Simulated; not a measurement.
# Fe2O3 (Hematite): a series of runs

Aim: follow a series of runs on Fe2O3 (Hematite) and read the state that each reaches.

Computed with an electronic-structure code (DFT PBE+U, scalar-relativistic, plane waves, PAW, unless a step's input says otherwise).

1 further run of the same task is left out (set aside as unsound or not needed).

## 1. Starting point

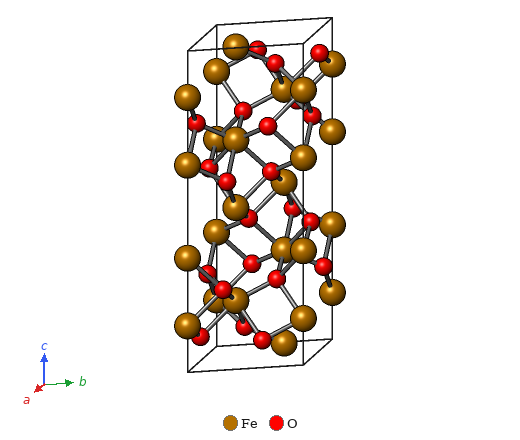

The starting structure, seen slightly off an axis (iron orange, oxygen red). The cell drawn here is the conventional one.

Structure file:

```cif
data_structure
_symmetry_space_group_name_H-M 'P 1'
_symmetry_Int_Tables_number 1
_cell_length_a 5.4346
_cell_length_b 5.4346
_cell_length_c 5.4346
_cell_angle_alpha 55.228
_cell_angle_beta 55.228
_cell_angle_gamma 55.228
_cell_volume 100.91
loop_
_atom_site_label
_atom_site_type_symbol
_atom_site_fract_x
_atom_site_fract_y
_atom_site_fract_z
_atom_site_occupancy
Fe1 Fe 0.35530 0.35530 0.35530 1
Fe2 Fe 0.14470 0.14470 0.14470 1
Fe3 Fe 0.64470 0.64470 0.64470 1
Fe4 Fe 0.85530 0.85530 0.85530 1
O1 O 0.55590 0.94410 0.25000 1
O2 O 0.25000 0.55590 0.94410 1
O3 O 0.94410 0.25000 0.55590 1
O4 O 0.44410 0.05590 0.75000 1
O5 O 0.75000 0.44410 0.05590 1
O6 O 0.05590 0.75000 0.44410 1
```

## 2. Relax at fixed volume

Input file input.yaml:

```yaml
crystal:
  lattice:
    - [2.519, 1.4543453281, 4.5906666667]
    - [-2.519, 1.4543453281, 4.5906666667]
    - [0.0, -2.9086906562, 4.5906666667]
  atoms:
    - { symbol: Fe, position: [0.3553, 0.3553, 0.3553], spin: 5.0 }
    - { symbol: Fe, position: [0.1447, 0.1447, 0.1447], spin: 5.0 }
    - { symbol: Fe, position: [0.6447, 0.6447, 0.6447], spin: 5.0 }
    - { symbol: Fe, position: [0.8553, 0.8553, 0.8553], spin: 5.0 }
    - { symbol: O, position: [0.5559, 0.9441, 0.25] }
    - { symbol: O, position: [0.25, 0.5559, 0.9441] }
    - { symbol: O, position: [0.9441, 0.25, 0.5559] }
    - { symbol: O, position: [0.4441, 0.0559, 0.75] }
    - { symbol: O, position: [0.75, 0.4441, 0.0559] }
    - { symbol: O, position: [0.0559, 0.75, 0.4441] }
basis:
  ecutwfc: 420
  ecutrho_ratio: 4
kpoints:
  mp_grid: { grid: [6, 6, 6] }
hamiltonian:
  xc: pbe
  hubbard: { sites: [{ species: Fe, l: d, u_eff: 4.0 }] }
scf:
  occupations: { method: gaussian, width: 0.05 }
output:
  forces: true
  stress: true
  eigenvalues: true
  populations: true
magnetization:
  spin_polarized: true
relax:
  f_tol: 0.01
  max_steps: 40
  cell: { stress_tol: 0.1, fix: [volume] }
```

On the command line:

```sh
$ dft run input.yaml --threads 4 --pin off --max-ram 10240MiB --backend cpu --events-out ev --progress --plain --runs-dir out
```

Standard output (excerpt; [...] marks lines left out):

```text
Warning: where an SCF of this run starts from atoms to list the orders of its open shells, Fe (sites 0, 1, 2, 3, from 0) starts with 4.00 μB on its 3d shell, in the place of the 5.00 μB that the deck gives it: its open shells can hold no more by Hund's first rule. To start from spheres of [...]
Warning: RAYON_NUM_THREADS=4 ignored (pool sized by the plan → 4); use --threads N
Fe: projections on atomic orbitals take those of the free atom [Ne] 3s2 3p6 3d6 4s2, of charge +0.00 (hamiltonian.pseudopotentials.projection_atoms); the dataset's partial waves leave at most 1.1e-6 of an orbital's norm unspanned inside its sphere
O: projections on atomic orbitals take those of the free atom [He] 2s2 2p4, of charge +0.00 (hamiltonian.pseudopotentials.projection_atoms); the dataset's partial waves leave at most 1.9e-8 of an orbital's norm unspanned inside its sphere
[...]
Pseudopotentials: kind: paw
Pseudopotential: Fe, paw, valence charge 16, recommended cutoff 420 eV (normal), Fe.paw
Pseudopotential: O, paw, valence charge 6, recommended cutoff 420 eV (normal), O.paw
Functional definition: PBE
[...]
Crystal: 10 atoms, lattice volume = 100.907 Å³
Basis set: ecut = 420 eV, 1947 PW (Γ), exchange–correlation on 80×80×80 points (8 copies of the dense FFT grid, shifted against one another)
Bands: 72, of which v1, the nominal top of the filled ones, is band 50 counted from 1 (49 counted from 0)
Symmetry: 12 space group operations
Space group: R-3c (ITA 167), of the structure as read, at distance tolerance 4.7e-5 Å
Magnetic group: BNS 167.103 (UNI 1333), of the structure as read, at distance tolerance 4.7e-5 Å
k-points: 32 of 216
[...]
Starting moments: Σ|m| = 20 μB on 4 of 10 sites
[...]
WARN: an SCF from antiferromagnetic starting moments (-5.00, 5.00, -5.00, 5.00, 0.00, 0.00, 0.00, 0.00, 0.00, 0.00 Bohr magnetons, atom by atom) was not made, by what the run has read of turns of its moments that order reads lower: the deck asks for what bars it, or types moments that do [...]
       -0.000000      13.537763       0.000000
       -0.000000       0.000000      13.521362
  P = ⅓ Tr σ = 13.5323 GPa (135.323 kbar)
--- Band table (eV; the first three rows and the last of 64) ---
[...]
--- Relaxed structure (6 steps of the walk, 6 accepted, 2 SCFs on fresh bases) ---
  F+E_penalty+E_count = -21316.17531815 eV   max|allowed force component| = 2.277e-4 eV/Å   (the final SCF, on the basis selected at the relaxed cell)
  cell:  # Å, volume = 100.9073 Å³
    - [2.5398796838302626, 1.4664002191686638, 4.515499576355531]
    - [-2.5398796838302626, 1.4664002191686638, 4.515499576355531]
    - [-1.7510036743224926e-34, -2.932800438337327, 4.515499576355531]
  atoms:
    - { symbol: Fe, position: [0.35566407032299774, 0.35566407032299774, 0.35566407032299774] }
    - { symbol: Fe, position: [0.1443359296770022, 0.1443359296770022, 0.14433592967700223] }
    - { symbol: Fe, position: [0.6443359296770024, 0.6443359296770024, 0.6443359296770024] }
    - { symbol: Fe, position: [0.8556640703229974, 0.8556640703229974, 0.8556640703229975] }
    - { symbol: O, position: [0.5531097622854614, 0.9468902377145387, 0.25000000000000006] }
    - { symbol: O, position: [0.25000000000000006, 0.5531097622854613, 0.9468902377145388] }
    - { symbol: O, position: [0.9468902377145387, 0.25000000000000017, 0.5531097622854614] }
    - { symbol: O, position: [0.4468902377145386, 0.053109762285461326, 0.7499999999999998] }
    - { symbol: O, position: [0.75, 0.4468902377145386, 0.053109762285461326] }
    - { symbol: O, position: [0.053109762285461326, 0.7499999999999998, 0.4468902377145386] }
--- Löwdin populations: 10 sites ---
  site symbol       q [e]    m [muB]
     0     Fe     14.3539     4.1351
     1     Fe     14.3539     4.1351
     2     Fe     14.3539     4.1351
     3     Fe     14.3539     4.1351
     4      O      6.9994     0.5561
     5      O      6.9994     0.5561
     6      O      6.9994     0.5561
     7      O      6.9994     0.5561
     8      O      6.9994     0.5561
     9      O      6.9994     0.5561
  spilling = 0.005881 (of n_electrons = 100.000000)
```

Caution: the run may have ended on a state that is not the lowest.

It took 25 s on 4 threads of AMD EPYC 9R45 (Zen 5), shared host; peak memory 0.89 GiB.

## 3. Coarse mesh, to find the state of the open shells

Input file input.yaml:

```yaml
crystal:
  lattice:
    - [2.5398796838, 1.4664002192, 4.5154995764]
    - [-2.5398796838, 1.4664002192, 4.5154995764]
    - [0.0, -2.9328004383, 4.5154995764]
  atoms:
    - { symbol: Fe, position: [0.3556640703, 0.3556640703, 0.3556640703], spin: 5.0 }
    - { symbol: Fe, position: [0.1443359297, 0.1443359297, 0.1443359297], spin: -5.0 }
    - { symbol: Fe, position: [0.6443359297, 0.6443359297, 0.6443359297], spin: -5.0 }
    - { symbol: Fe, position: [0.8556640703, 0.8556640703, 0.8556640703], spin: 5.0 }
    - { symbol: O, position: [0.5531097623, 0.9468902377, 0.25] }
    - { symbol: O, position: [0.25, 0.5531097623, 0.9468902377] }
    - { symbol: O, position: [0.9468902377, 0.25, 0.5531097623] }
    - { symbol: O, position: [0.4468902377, 0.0531097623, 0.75] }
    - { symbol: O, position: [0.75, 0.4468902377, 0.0531097623] }
    - { symbol: O, position: [0.0531097623, 0.75, 0.4468902377] }
basis:
  ecutwfc: 420
  ecutrho_ratio: 4
kpoints:
  mp_grid: { grid: [4, 4, 4] }
hamiltonian:
  xc: pbe
  hubbard: { sites: [{ species: Fe, l: d, u_eff: 4.0 }] }
scf:
  occupations: { method: gaussian, width: 0.05 }
output:
  forces: true
  stress: true
  eigenvalues: true
  populations: true
  hubbard: { sites: [{ species: Fe, l: d }] }
magnetization:
  spin_polarized: true
```

On the command line:

```sh
$ dft run input.yaml --threads 4 --pin off --max-ram 10240MiB --backend cpu --events-out ev --progress --plain --runs-dir out
```

Standard output (excerpt; [...] marks lines left out):

```text
Warning: where an SCF of this run starts from atoms to list the orders of its open shells, Fe (sites 0, 3, from 0) starts with 4.00 μB on its 3d shell, in the place of the 5.00 μB that the deck gives it: its open shells can hold no more by Hund's first rule. To start from spheres of the [...]
Warning: RAYON_NUM_THREADS=4 ignored (pool sized by the plan → 4); use --threads N
Fe: projections on atomic orbitals take those of the free atom [Ne] 3s2 3p6 3d6 4s2, of charge +0.00 (hamiltonian.pseudopotentials.projection_atoms); the dataset's partial waves leave at most 1.1e-6 of an orbital's norm unspanned inside its sphere
O: projections on atomic orbitals take those of the free atom [He] 2s2 2p4, of charge +0.00 (hamiltonian.pseudopotentials.projection_atoms); the dataset's partial waves leave at most 1.9e-8 of an orbital's norm unspanned inside its sphere
[...]
[... 4 set-up lines as earlier in the session ...]
[...]
Crystal: 10 atoms, lattice volume = 100.907 Å³
[...]
WARN: an SCF from antiferromagnetic starting moments (-5.00, 5.00, -5.00, 5.00, 0.00, 0.00, 0.00, 0.00, 0.00, 0.00 Bohr magnetons, atom by atom) was not made, by what the run has read of turns of its moments that order reads lower: the deck asks for what bars it, or types moments that do [...]
     8      O      6.9744     0.0000
     9      O      6.9744     0.0000
  spilling = 0.005669 (of n_electrons = 100.000000)
--- Occupation matrices: 4 shells (run DFT+U table (all-electron-ortho-atomic); ε = 2.58e-3) ---
  Fe0 d_3D: site group C3 (3)
  Fe0 d_3D up     Tr n = 4.9677  λ = 0.989 0.989 0.996 0.997 0.997  [2× xz 0.30 E(1.00) | 3× z2 0.33 E(0.67)]
  Fe0 d_3D dn     Tr n = 0.8569  λ = 0.099 0.105 0.105 0.274 0.274  [z2 1.00 A(1.00) | 2× x2-y2 0.31 E(1.00) | 2× xz 0.31 E(1.00)]
  Fe1 d_3D: site group C3 (3)
  Fe1 d_3D up     Tr n = 0.8569  λ = 0.099 0.105 0.105 0.274 0.274  [z2 1.00 A(1.00) | 2× x2-y2 0.31 E(1.00) | 2× xz 0.31 E(1.00)]
  Fe1 d_3D dn     Tr n = 4.9677  λ = 0.989 0.989 0.996 0.997 0.997  [2× xz 0.30 E(1.00) | 3× z2 0.33 E(0.67)]
  Fe2 d_3D: site group C3 (3)
  Fe2 d_3D up     Tr n = 0.8569  λ = 0.099 0.105 0.105 0.274 0.274  [z2 1.00 A(1.00) | 2× x2-y2 0.31 E(1.00) | 2× xz 0.31 E(1.00)]
  Fe2 d_3D dn     Tr n = 4.9677  λ = 0.989 0.989 0.996 0.997 0.997  [2× xz 0.30 E(1.00) | 3× z2 0.33 E(0.67)]
  Fe3 d_3D: site group C3 (3)
  Fe3 d_3D up     Tr n = 4.9677  λ = 0.989 0.989 0.996 0.997 0.997  [2× xz 0.30 E(1.00) | 3× z2 0.33 E(0.67)]
  Fe3 d_3D dn     Tr n = 0.8569  λ = 0.099 0.105 0.105 0.274 0.274  [z2 1.00 A(1.00) | 2× x2-y2 0.31 E(1.00) | 2× xz 0.31 E(1.00)]
  Tr n, λ and their labels are of the run-group-symmetrised matrices; stabiliser: 12 of 24 elements of G0×{1,Θ} (closed), max defect 5.5e-7 at τ = 5.5e-4
```

Caution: the run may have ended on a state that is not the lowest.

It took 3.2 s on 4 threads of AMD EPYC 9R45 (Zen 5), shared host; peak memory 0.63 GiB.

## 4. Coarse mesh, to find the state of the open shells

Changes to input.yaml since step 3:

```diff
@@ -7,5 +7,5 @@
     - { symbol: Fe, position: [0.3556640703, 0.3556640703, 0.3556640703], spin: 5.0 }
-    - { symbol: Fe, position: [0.1443359297, 0.1443359297, 0.1443359297], spin: -5.0 }
+    - { symbol: Fe, position: [0.1443359297, 0.1443359297, 0.1443359297], spin: 5.0 }
     - { symbol: Fe, position: [0.6443359297, 0.6443359297, 0.6443359297], spin: -5.0 }
-    - { symbol: Fe, position: [0.8556640703, 0.8556640703, 0.8556640703], spin: 5.0 }
+    - { symbol: Fe, position: [0.8556640703, 0.8556640703, 0.8556640703], spin: -5.0 }
     - { symbol: O, position: [0.5531097623, 0.9468902377, 0.25] }
```

On the command line:

```sh
$ dft run input.yaml --threads 4 --pin off --max-ram 10240MiB --backend cpu --events-out ev --progress --plain --runs-dir out
```

Standard output (excerpt; [...] marks lines left out):

```text
Warning: where an SCF of this run starts from atoms to list the orders of its open shells, Fe (sites 0, 1, from 0) starts with 4.00 μB on its 3d shell, in the place of the 5.00 μB that the deck gives it: its open shells can hold no more by Hund's first rule. To start from spheres of the [...]
Warning: RAYON_NUM_THREADS=4 ignored (pool sized by the plan → 4); use --threads N
Fe: projections on atomic orbitals take those of the free atom [Ne] 3s2 3p6 3d6 4s2, of charge +0.00 (hamiltonian.pseudopotentials.projection_atoms); the dataset's partial waves leave at most 1.1e-6 of an orbital's norm unspanned inside its sphere
O: projections on atomic orbitals take those of the free atom [He] 2s2 2p4, of charge +0.00 (hamiltonian.pseudopotentials.projection_atoms); the dataset's partial waves leave at most 1.9e-8 of an orbital's norm unspanned inside its sphere
[...]
[... 4 set-up lines as earlier in the session ...]
[...]
Crystal: 10 atoms, lattice volume = 100.907 Å³
[...]
WARN: an SCF from antiferromagnetic starting moments (5.00, -5.00, 5.00, -5.00, 0.00, 0.00, 0.00, 0.00, 0.00, 0.00 Bohr magnetons, atom by atom) was not made, by what the run has read of turns of its moments that order reads lower: the deck asks for what bars it, or types moments that do [...]
     8      O      6.9704     0.1056
     9      O      6.9704     0.1056
  spilling = 0.005608 (of n_electrons = 100.000000)
--- Occupation matrices: 4 shells (run DFT+U table (all-electron-ortho-atomic); ε = 5.30e-3) ---
  Fe0 d_3D: site group C3 (3)
  Fe0 d_3D up     Tr n = 4.9658  λ = 0.988 0.988 0.996 0.997 0.997  [2× xz 0.32 E(1.00) | 3× z2 0.33 E(0.67)]
  Fe0 d_3D dn     Tr n = 0.8664  λ = 0.093 0.093 0.113 0.284 0.284  [2× x2-y2 0.31 E(1.00) | z2 1.00 A(1.00) | 2× xz 0.31 E(1.00)]
  Fe1 d_3D: site group C3 (3)
  Fe1 d_3D up     Tr n = 4.9658  λ = 0.988 0.988 0.996 0.997 0.997  [2× xz 0.32 E(1.00) | 3× z2 0.33 E(0.67)]
  Fe1 d_3D dn     Tr n = 0.8664  λ = 0.093 0.093 0.113 0.284 0.284  [2× x2-y2 0.31 E(1.00) | z2 1.00 A(1.00) | 2× xz 0.31 E(1.00)]
  Fe2 d_3D: site group C3 (3)
  Fe2 d_3D up     Tr n = 0.8664  λ = 0.093 0.093 0.113 0.284 0.284  [2× x2-y2 0.31 E(1.00) | z2 1.00 A(1.00) | 2× xz 0.31 E(1.00)]
  Fe2 d_3D dn     Tr n = 4.9658  λ = 0.988 0.988 0.996 0.997 0.997  [2× xz 0.32 E(1.00) | 3× z2 0.33 E(0.67)]
  Fe3 d_3D: site group C3 (3)
  Fe3 d_3D up     Tr n = 0.8664  λ = 0.093 0.093 0.113 0.284 0.284  [2× x2-y2 0.31 E(1.00) | z2 1.00 A(1.00) | 2× xz 0.31 E(1.00)]
  Fe3 d_3D dn     Tr n = 4.9658  λ = 0.988 0.988 0.996 0.997 0.997  [2× xz 0.32 E(1.00) | 3× z2 0.33 E(0.67)]
  Tr n, λ and their labels are of the run-group-symmetrised matrices; stabiliser: 12 of 24 elements of G0×{1,Θ} (closed), max defect 2.6e-7 at τ = 1.1e-3
```

Caution: the run may have ended on a state that is not the lowest.

Run time: 3.1 s. Hardware: 4 threads of AMD EPYC 9R45 (Zen 5), shared host; peak memory 0.64 GiB.

## 5. Results

| step | level | volume (Å³/atom) | pressure (GPa) | gap on the mesh (eV) | largest spin moment (μB) | time |
| --- | --- | --- | --- | --- | --- | --- |
| 2 | PBE+U, scalar-relativistic | 10.091 | 13.5 | 0.86 | 3.92 | 25 s |
| 3 | PBE+U, scalar-relativistic | 10.091 | 9.7 | 1.62 | 3.84 | 3.2 s |
| 4 | PBE+U, scalar-relativistic | 10.091 | 9.5 | 1.56 | 3.83 | 3.1 s |

A relaxation can end in another state than it starts from.

Each row holds for the state that its run reached, which need not be the ground state, so the rows aren't joined into a trend here.
